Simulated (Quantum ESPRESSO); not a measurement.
# Angle-resolved view of trilayer T-MgBr2, part 2 of 5

Wanted: the bands by layer, the work function or ionisation potential, and valence spectra of trilayer T-MgBr2.

Quantum ESPRESSO 7.5; DFT, PBEsol, plane waves, ultrasoft GBRV pseudopotentials, scalar-relativistic (the session's first sound run).

So far, gap on the k-mesh (eV): step 2 (relaxing the atoms) 4.55.

## (3) Self-consistent run

The self-consistent run comes first.

Contents of scf.in:

```
&control
  calculation = 'scf'
  prefix = 'pes'
  outdir = './tmp'
  pseudo_dir = './pp'
  tprnfor = .true.
/
&system
  ibrav = 0
  nat = 9
  ntyp = 2
  ecutwfc = 40.0
  ecutrho = 200.0
  occupations = 'smearing'
  nbnd = 50
  smearing = 'fd'
  degauss = 0.00147
/
&electrons
  conv_thr = 5.4e-08
  mixing_beta = 0.3
  electron_maxstep = 120
  mixing_mode = 'local-TF'
/
ATOMIC_SPECIES
Br 79.9040 br_pbesol_v1.4.uspp.F.UPF
Mg 24.3050 mg_pbesol_v1.4.uspp.F.UPF
CELL_PARAMETERS angstrom
 3.810000230 0.000000000 0.000000000
 -1.905000110 3.299555450 0.000000000
 0.000000000 0.000000000 30.650000220
ATOMIC_POSITIONS crystal
Br 0.333333330 0.666666670 0.753130110
Mg 0.000000000 0.000000000 0.704104920
Br 0.666666670 0.333333330 0.655192750
Br 0.333333330 0.666666670 0.548940730
Mg 0.000000000 0.000000000 0.500000000
Br 0.666666670 0.333333330 0.451059270
Br 0.333333330 0.666666670 0.344807250
Mg 0.000000000 0.000000000 0.295895080
Br 0.666666670 0.333333330 0.246869890
K_POINTS automatic
12 12 1 0 0 0
```

The run is started by

```bash
$ OMP_NUM_THREADS=1 mpirun -n 4 pw.x -nk 4 -in scf.in > scf.out
```

Output:

```text
[banner, memory and clock lines left out]
Program PWSCF v.7.5 starts

          URL

     Message from routine setup:
     using ibrav=0 with symmetry is DISCOURAGED, use correct ibrav instead

     G-vector sticks info

     bravais-lattice index     =            0
     lattice parameter (alat)  =       7.1999  a.u.
     unit-cell volume          =    2600.2046 (a.u.)^3
     number of atoms/cell      =            9
     number of atomic types    =            2
     number of electrons       =        72.00
     number of Kohn-Sham states=           50
     kinetic-energy cutoff     =      40.0000  Ry
     charge density cutoff     =     200.0000  Ry
     scf convergence threshold =      5.4E-08
     mixing beta               =       0.3000
     number of iterations used =            8  local-TF  mixing
     Exchange-correlation= SLA  PW   PSX  PSC
                           (   1   4  10   8   0   0   0)

     celldm(1)=   7.199857  celldm(2)=   0.000000  celldm(3)=   0.000000
     celldm(4)=   0.000000  celldm(5)=   0.000000  celldm(6)=   0.000000

     crystal axes: (cart. coord. in units of alat)
               a(1) = (   1.000000   0.000000   0.000000 )
               a(2) = (  -0.500000   0.866025   0.000000 )
               a(3) = (   0.000000   0.000000   8.044619 )

     reciprocal axes: (cart. coord. in units 2 pi/alat)
               b(1) = (  1.000000  0.577351 -0.000000 )
               b(2) = (  0.000000  1.154701  0.000000 )
               b(3) = (  0.000000 -0.000000  0.124307 )

     PseudoPot. # 1 for Br read from file:
     ./pp/br_pbesol_v1.4.uspp.F.UPF
     Pseudo is Ultrasoft + core correction, Zval =  7.0
     Generated by new atomic code, or converted to UPF format
     Using radial grid of  879 points,  6 beta functions with:
                l(1) =   0
                l(2) =   0
                l(3) =   1
                l(4) =   1
                l(5) =   2
                l(6) =   2
     Q(r) pseudized with  8 coefficients,  rinner =    1.200   1.200   1.200
                                                       1.200   1.200

     PseudoPot. # 2 for Mg read from file:
     ./pp/mg_pbesol_v1.4.uspp.F.UPF
     Pseudo is Ultrasoft, Zval = 10.0
     Generated by new atomic code, or converted to UPF format
     Using radial grid of  821 points,  7 beta functions with:
                l(1) =   0
                l(2) =   0
                l(3) =   0
                l(4) =   1
                l(5) =   1
                l(6) =   2
                l(7) =   2
     Q(r) pseudized with  8 coefficients,  rinner =    1.200   1.200   1.200
                                                       1.200   1.200

     atomic species   valence    mass     pseudopotential
     Br                7.00    79.90400     Br( 1.00)
     Mg               10.00    24.30500     Mg( 1.00)

     12 Sym. Ops., with inversion, found

   Cartesian axes

     site n.     atom                  positions (alat units)
         1        Br     tau(   1) = (  -0.0000000   0.5773500   6.0586448  )
         2        Mg     tau(   2) = (   0.0000000   0.0000000   5.6642558  )
         3        Br     tau(   3) = (   0.5000000   0.2886750   5.2707760  )
         4        Br     tau(   4) = (  -0.0000000   0.5773500   4.4160190  )
         5        Mg     tau(   5) = (   0.0000000   0.0000000   4.0223095  )
         6        Br     tau(   6) = (   0.5000000   0.2886750   3.6286000  )
         7        Br     tau(   7) = (  -0.0000000   0.5773500   2.7738430  )
         8        Mg     tau(   8) = (   0.0000000   0.0000000   2.3803632  )
         9        Br     tau(   9) = (   0.5000000   0.2886750   1.9859742  )

     number of k points=    19  Fermi-Dirac smearing, width (Ry)=  0.0015
                       cart. coord. in units 2pi/alat
        k(    1) = (   0.0000000   0.0000000   0.0000000), wk =   0.0138889
        k(    2) = (   0.0000000   0.0962251   0.0000000), wk =   0.0833333
        k(    3) = (   0.0000000   0.1924502   0.0000000), wk =   0.0833333
        k(    4) = (   0.0000000   0.2886753   0.0000000), wk =   0.0833333
        k(    5) = (   0.0000000   0.3849004   0.0000000), wk =   0.0833333
        k(    6) = (   0.0000000   0.4811254   0.0000000), wk =   0.0833333
        k(    7) = (   0.0000000  -0.5773505   0.0000000), wk =   0.0416667
        k(    8) = (   0.0833333   0.1443376   0.0000000), wk =   0.0833333
        k(    9) = (   0.0833333   0.2405627   0.0000000), wk =   0.1666667
        k(   10) = (   0.0833333   0.3367878   0.0000000), wk =   0.1666667
        k(   11) = (   0.0833333   0.4330129   0.0000000), wk =   0.1666667
        k(   12) = (   0.0833333   0.5292380   0.0000000), wk =   0.1666667
        k(   13) = (   0.1666667   0.2886753   0.0000000), wk =   0.0833333
        k(   14) = (   0.1666667   0.3849004   0.0000000), wk =   0.1666667
        k(   15) = (   0.1666667   0.4811254   0.0000000), wk =   0.1666667
        k(   16) = (   0.1666667   0.5773505   0.0000000), wk =   0.0833333
        k(   17) = (   0.2500000   0.4330129   0.0000000), wk =   0.0833333
        k(   18) = (   0.2500000   0.5292380   0.0000000), wk =   0.1666667
        k(   19) = (   0.3333333   0.5773505   0.0000000), wk =   0.0277778

     Dense  grid:   124149 G-vectors     FFT dimensions: (  36,  36, 270)

     Smooth grid:    89075 G-vectors     FFT dimensions: (  30,  30, 240)

     Initial potential from superposition of free atoms

     starting charge      71.0992, renormalised to      72.0000

     negative rho (up, down):  5.421E-04 0.000E+00
     Starting wfcs are   39 randomized atomic wfcs +   11 random wfcs

     per-process dynamical memory:   141.8 Mb

     Self-consistent Calculation

     iteration #  1     ecut=    40.00 Ry     beta= 0.30
     Davidson diagonalization with overlap
     ethr =  1.00E-02,  avg # of iterations =  6.4

     Threshold (ethr) on eigenvalues was too large:
     Diagonalizing with lowered threshold

     Davidson diagonalization with overlap
     ethr =  3.09E-04,  avg # of iterations = 11.4

     negative rho (up, down):  1.251E-04 0.000E+00

     total energy              =    -619.48575075 Ry
     estimated scf accuracy    <       0.21468418 Ry

     iteration #  2     ecut=    40.00 Ry     beta= 0.30
     Davidson diagonalization with overlap
     ethr =  2.98E-04,  avg # of iterations =  1.3

     negative rho (up, down):  7.298E-07 0.000E+00

     total energy              =    -619.39507642 Ry
     estimated scf accuracy    <       0.14680888 Ry

     iteration #  3     ecut=    40.00 Ry     beta= 0.30
     Davidson diagonalization with overlap
[...]
total energy              =    -619.41845273 Ry
     estimated scf accuracy    <       0.00000771 Ry

     iteration #  9     ecut=    40.00 Ry     beta= 0.30
     Davidson diagonalization with overlap
     ethr =  1.07E-08,  avg # of iterations =  5.5

     negative rho (up, down):  1.491E-04 0.000E+00

     total energy              =    -619.41845271 Ry
     estimated scf accuracy    <       0.00000333 Ry

     iteration # 10     ecut=    40.00 Ry     beta= 0.30
     Davidson diagonalization with overlap
     ethr =  4.63E-09,  avg # of iterations =  2.3

     negative rho (up, down):  1.373E-04 0.000E+00

     total energy              =    -619.41845308 Ry
     estimated scf accuracy    <       0.00000091 Ry

     iteration # 11     ecut=    40.00 Ry     beta= 0.30
     Davidson diagonalization with overlap
     ethr =  1.26E-09,  avg # of iterations =  4.4

     negative rho (up, down):  1.363E-04 0.000E+00

     total energy              =    -619.41845334 Ry
     estimated scf accuracy    <       0.00000046 Ry

     iteration # 12     ecut=    40.00 Ry     beta= 0.30
     Davidson diagonalization with overlap
     ethr =  6.44E-10,  avg # of iterations =  2.7

     negative rho (up, down):  8.848E-05 0.000E+00

     total energy              =    -619.41845331 Ry
     estimated scf accuracy    <       0.00000036 Ry

     iteration # 13     ecut=    40.00 Ry     beta= 0.30
     Davidson diagonalization with overlap
     ethr =  4.96E-10,  avg # of iterations =  2.7

     negative rho (up, down):  8.032E-05 0.000E+00

     total energy              =    -619.41845334 Ry
     estimated scf accuracy    <       0.00000020 Ry

     iteration # 14     ecut=    40.00 Ry     beta= 0.30
     Davidson diagonalization with overlap
     ethr =  2.84E-10,  avg # of iterations =  1.9

     negative rho (up, down):  7.604E-05 0.000E+00

     total energy              =    -619.41845330 Ry
     estimated scf accuracy    <       0.00000014 Ry

     iteration # 15     ecut=    40.00 Ry     beta= 0.30
     Davidson diagonalization with overlap
     ethr =  1.95E-10,  avg # of iterations =  2.9

     negative rho (up, down):  7.554E-05 0.000E+00

     total energy              =    -619.41845330 Ry
     estimated scf accuracy    <       0.00000008 Ry

     iteration # 16     ecut=    40.00 Ry     beta= 0.30
     Davidson diagonalization with overlap
     ethr =  1.11E-10,  avg # of iterations =  4.3

     negative rho (up, down):  1.044E-04 0.000E+00

     End of self-consistent calculation

          k = 0.0000 0.0000 0.0000 ( 11127 PWs)   bands (ev):

   -75.0816 -75.0759 -75.0759 -42.0393 -42.0375 -42.0375 -42.0335 -42.0335
   -42.0319 -42.0319 -42.0319 -42.0319 -15.0501 -14.9951 -14.9473 -14.5136
   -14.4447 -14.3937  -4.5608  -4.2963  -3.9964  -2.2763  -1.7873  -1.6787
    -1.6787  -1.6416  -1.6416  -1.6141  -1.6141  -1.3385  -1.3385  -1.3184
    -1.2997  -1.2997  -1.2768  -1.2768   3.2733   3.6441   4.1161   4.6739
     4.6923   4.7051   5.7138   5.9505   6.7366   7.5697   7.5697   7.6403
     7.6409   7.6977

          k = 0.0000 0.0962 0.0000 ( 11147 PWs)   bands (ev):

   -75.0816 -75.0759 -75.0759 -42.0393 -42.0378 -42.0376 -42.0334 -42.0334
   -42.0321 -42.0321 -42.0319 -42.0319 -15.0151 -14.9611 -14.9143 -14.4931
   -14.4259 -14.3765  -4.5123  -4.2621  -3.9843  -2.3692  -2.0265  -1.9488
    -1.7825  -1.7544  -1.7260  -1.7136  -1.6820  -1.5598  -1.5279  -1.4588
    -1.3660  -1.3215  -1.2932  -1.2712   3.5948   3.9214   4.3529   4.9725
     4.9940   5.0053   5.7982   6.0155   6.7594   7.2486   7.3004   7.3926
     7.6996   7.8346

          k = 0.0000 0.1925 0.0000 ( 11111 PWs)   bands (ev):

   -75.0816 -75.0759 -75.0759 -42.0392 -42.0384 -42.0377 -42.0333 -42.0333
   -42.0327 -42.0327 -42.0321 -42.0321 -14.9156 -14.8646 -14.8210 -14.4370
   -14.3750 -14.3306  -4.3815  -4.1824  -3.9799  -2.7941  -2.6429  -2.5478
    -2.2082  -2.0908  -2.0051  -1.9355  -1.8874  -1.8479  -1.8249  -1.5582
[...]
7.5621   7.8097

          k = 0.0000 0.2887 0.0000 ( 11055 PWs)   bands (ev):

[...]
7.6210   7.6724

          k = 0.0000 0.3849 0.0000 ( 11114 PWs)   bands (ev):

[...]
7.7773   8.0694

          k = 0.0000 0.4811 0.0000 ( 11126 PWs)   bands (ev):

[...]
8.0719   8.1112

          k = 0.0000-0.5774 0.0000 ( 11128 PWs)   bands (ev):

[...]
8.0492   8.2991

          k = 0.0833 0.1443 0.0000 ( 11127 PWs)   bands (ev):

[...]
7.3996   7.8636

          k = 0.0833 0.2406 0.0000 ( 11100 PWs)   bands (ev):

[...]
7.3862   7.5480

          k = 0.0833 0.3368 0.0000 ( 11094 PWs)   bands (ev):

[...]
7.6511   7.7103

          k = 0.0833 0.4330 0.0000 ( 11106 PWs)   bands (ev):

[...]
7.8626   8.0515

          k = 0.0833 0.5292 0.0000 ( 11112 PWs)   bands (ev):

[...]
7.9455   8.1485

          k = 0.1667 0.2887 0.0000 ( 11089 PWs)   bands (ev):

[...]
7.1913   7.5476

          k = 0.1667 0.3849 0.0000 ( 11092 PWs)   bands (ev):

[...]
7.7883   7.8242

          k = 0.1667 0.4811 0.0000 ( 11105 PWs)   bands (ev):

[...]
7.8185   7.9568

          k = 0.1667 0.5774 0.0000 ( 11112 PWs)   bands (ev):

[...]
7.7010   7.8841

          k = 0.2500 0.4330 0.0000 ( 11115 PWs)   bands (ev):

[...]
8.0178   8.1971

          k = 0.2500 0.5292 0.0000 ( 11135 PWs)   bands (ev):

[...]
-1.9781  -1.9049  -1.7918  -1.7052   4.8326   5.0525   5.2374   6.2159
     6.5149   6.6369   6.8222   7.0952   7.1128   7.4651   7.6084   8.0287
     8.3062   8.3699

          k = 0.3333 0.5774 0.0000 ( 11127 PWs)   bands (ev):

   -75.0814 -75.0758 -75.0758 -42.0399 -42.0399 -42.0387 -42.0342 -42.0342
   -42.0342 -42.0342 -42.0328 -42.0328 -14.2465 -14.2465 -14.2451 -14.2451
   -14.2209 -14.2209  -4.3539  -4.2785  -4.2114  -3.9016  -3.9016  -3.7659
    -3.7659  -3.6328  -3.6328  -3.2248  -3.1026  -3.0006  -2.1976  -2.1976
    -1.9674  -1.9674  -1.7637  -1.7637   4.7897   5.1026   5.4222   6.3638
     6.3639   6.7851   6.7851   7.2929   7.2930   7.8251   7.9725   8.5068
     8.6122   8.6329

     the Fermi energy is     0.9471 ev

!    total energy              =    -619.41845333 Ry
     estimated scf accuracy    <       0.00000004 Ry
     smearing contrib. (-TS)   =       0.00000000 Ry
     internal energy E=F+TS    =    -619.41845333 Ry

     The total energy is F=E-TS. E is the sum of the following terms:
     one-electron contribution =   -2701.51078779 Ry
     hartree contribution      =    1352.18169306 Ry
     xc contribution           =    -168.23306443 Ry
     ewald contribution        =     898.14370583 Ry

     convergence has been achieved in  16 iterations

     negative rho (up, down):  1.044E-04 0.000E+00

     Forces acting on atoms (cartesian axes, Ry/au):

     atom    1 type  1   force =     0.00000000    0.00000000    0.00096350
     atom    2 type  2   force =     0.00000000   -0.00000000    0.00069984
     atom    3 type  1   force =     0.00000000   -0.00000000   -0.00004022
     atom    4 type  1   force =    -0.00000000   -0.00000000   -0.00007797
     atom    5 type  2   force =     0.00000000    0.00000000    0.00000000
     atom    6 type  1   force =     0.00000000    0.00000000    0.00007797
     atom    7 type  1   force =     0.00000000    0.00000000    0.00004022
     atom    8 type  2   force =     0.00000000   -0.00000000   -0.00069984
     atom    9 type  1   force =     0.00000000    0.00000000   -0.00096350

     Total force =     0.001689     Total SCF correction =     0.000516
     SCF correction compared to forces is large: reduce conv_thr to get better values

     XML data file, charge density, pseudopotentials, collected wavefunctions

                                        0.00s GPU  (     626 calls)
```

It took 2 min on 4 MPI ranks of Arm Neoverse V2, shared host; 7.8 min of CPU time.

Numbers from this step:

```
free energy       : -8427.6174 eV
Fermi energy      : 0.9471 eV
gap on the k-mesh : 4.544 eV
```

## (4) Planar potential and vacuum level

pp.x writes the bare plus Hartree potential and average.x takes its planar mean, whose flat part in the vacuum is the vacuum level.

Contents of pp.in:

```
&inputpp
  prefix = 'pes'
  outdir = './tmp'
  filplot = 'v.dat'
  plot_num = 11
/
```

Contents of average.in:

```
1
v.dat
1.0
400
3
3.779
```

The run is started by

```bash
$ OMP_NUM_THREADS=1 pp.x -in pp.in > pp.out
$ OMP_NUM_THREADS=1 average.x < average.in > average.out
```

Output:

```text
[banner, memory and clock lines left out]
Program POST-PROC v.7.5 starts

          URL

     ./tmp/pes.save/

     IMPORTANT: XC functional enforced from input :
     Exchange-correlation= PBESOL
                           (   1   4  10   8   0   0   0)
     Any further DFT definition will be discarded
     Please, verify this is what you really want

     G-vector sticks info

     negative rho (up, down):  1.044E-04 0.000E+00

     Calling punch_plot, plot_num =  11
     Writing data to file  v.dat
     Message from routine chdens:
     namelist plot not found or invalid, exiting
```

Elapsed: 2.4 s, on 1 MPI rank.

Numbers from this step:

```yaml
ionisation_potential_upper_face: 7.325 eV
upper_vacuum_level_less_the_lowest_empty_level_kohn_sham_affinity: 2.781 eV
ionisation_potential_lower_face: 7.325 eV
```

The planar mean, electrostatic potential oscillates, so the rows of the table below give means over windows of 2.5 Å about each position, cut where the curve ends. Its maxima inside the range that stand out by 2 % of the span (Å: eV): 7.6: 9.08, 8.4: -0.616, 9.7: -0.644, 10.6: 9.13, 12.2: 6.87, 13.8: 9.12, 14.6: -0.657, 16.0: -0.657, 16.9: 9.12, 18.5: 6.87, 20.1: 9.13, 20.9: -0.644, 22.2: -0.616, 23.1: 9.08. Its first 14 minima: 7.0: 1.55, 8.2: -1.34, 9.0: -4.80, 10.0: -1.40, 11.1: 1.45, 13.3: 1.45, 14.4: -1.35, 15.3: -4.82, 16.2: -1.35, 17.4: 1.45, 19.5: 1.45, 20.7: -1.40, 21.6: -4.80, 22.5: -1.34.

From the valence-band maximum. Table of planar mean, electrostatic potential by z; means over each step:

| z (Å) | planar mean, electrostatic potential (eV) |
| --- | --- |
| 0.0 | 7.33 |
| 2.5 | 7.33 |
| 5.0 | 7.24 |
| 7.5 | 3.25 |
| 10.0 | 0.883 |
| 12.5 | 5.33 |
| 15.0 | -0.469 |
| 17.5 | 5.20 |
| 20.0 | 3.28 |
| 22.5 | 0.874 |
| 25.0 | 6.66 |
| 27.5 | 7.33 |
| 30.0 | 7.33 |

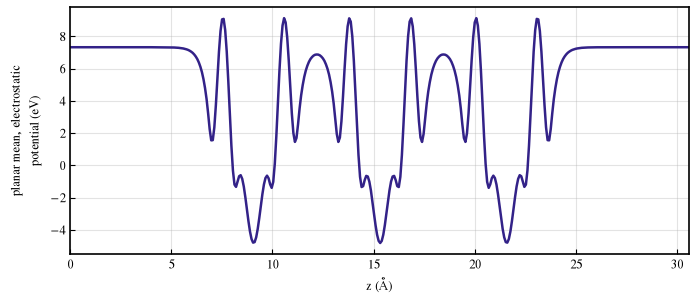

Planar mean, electrostatic potential against z.

(Continued in part 3 of 5.)

[Logs are printed without paths, hosts, clocks, repeated set-up lines and the standing remarks that a program may print on its own settings, such as how far it seeks lower states.]

[Hosts, paths, dates, database ids (printed as entryN), source tags and the programs' standing remarks are cut or masked in the printed files.]

[Maps of the electrostatic potential energy from the unnamed code leave out the sawtooth potential of an applied field or a dipole correction, so their vacuum need not be flat; work functions include it.]
